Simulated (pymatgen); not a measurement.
# X-ray and neutron powder patterns of MgCo₂O₄

MgCo₂O₄ (space group Fd3̄m, No. 227), with a = 8.084 Å (computed by DFT). Both patterns were computed from this one structure by kinematic theory, for Cu Kα radiation (1.5418 Å) and neutrons of 2.41 Å (nuclear scattering alone). The axis d doesn’t depend on the wavelength, so lines of the same planes stand at the same place.

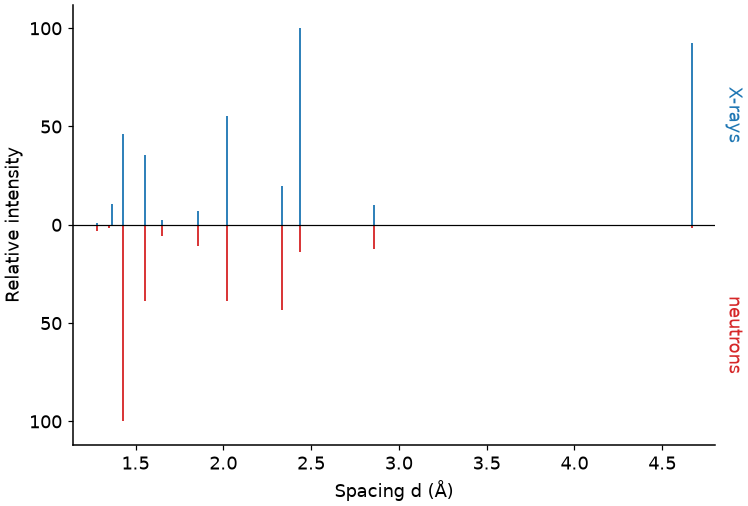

In the range that both cover, (311) (d = 2.437 Å) is the strongest line with X-rays and (440) (d = 1.429 Å) with neutrons. (440) goes from 46 % with X-rays to 100 % with neutrons. (111) goes from 93 % with X-rays to 2 % with neutrons. X-rays scatter from electrons, so Co with 27 of them outweighs O with 8, and the atoms' scattering falls off towards small d. Neutrons scatter from nuclei, without such a fall-off, and with scattering lengths that have nothing to do with the number of electrons: 2.5 fm for Co, 5.4 fm for Mg and 5.8 fm for O. The X-ray pattern was computed with B factors of 0.8 to 1.2 Å², the neutron pattern with B factors of 1.4 to 1.7 Å². Both patterns are scaled to their strongest line in the range shown; lines under about 1 % are missing. The structure is taken as given: this run doesn't tell whether it is the form that the compound takes at room conditions.

What the underlying runs cost (pymatgen, MgCo2O4), all on 1 thread of Arm Neoverse V1, shared host:

| run | wall time |
| --- | --- |
| X-ray powder pattern | 1.5 s |
| neutron powder pattern | 1.6 s |
